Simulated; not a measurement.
# LiBr: electron bands

LiBr, cubic, space group Fm3̄m (No. 225); a = 5.501 Å. These bands were taken from a PBE calculation by the program (a plane-wave cutoff of 420 eV and 8 × 8 × 8 k-points). Dots are the computed points. Zero is the top of the valence band.

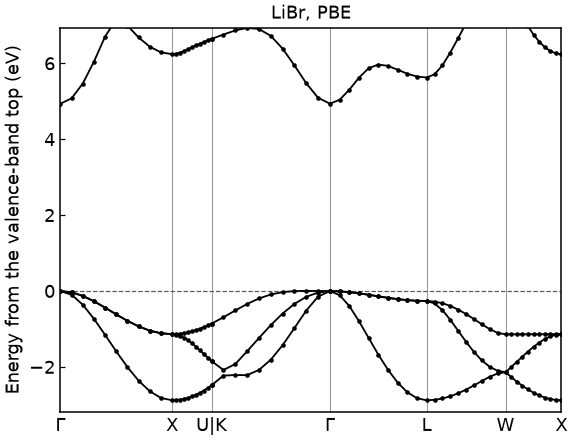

Along this path the valence-band top lies between Γ and K (about 20 % of the way from Γ) and the conduction-band bottom at Γ. The gap is 4.93 eV, only 5 meV less than the smallest vertical one. The uppermost set of filled bands, three in number, spans 2.9 eV on these lines. PBE as a rule gives too small a gap, so the measured one is probably larger. The run leaves out spin–orbit coupling, which splits some of these bands by up to a few tenths of an eV.

Cost of the run (SCF and bands, PBE, LiBr, 2 atoms, k-mesh 8×8×8, cutoff 420 eV): 1.5 s of wall time on 1 × NVIDIA GB200 (shared by up to 2 runs) with 24 threads of Arm Neoverse V2, shared host.
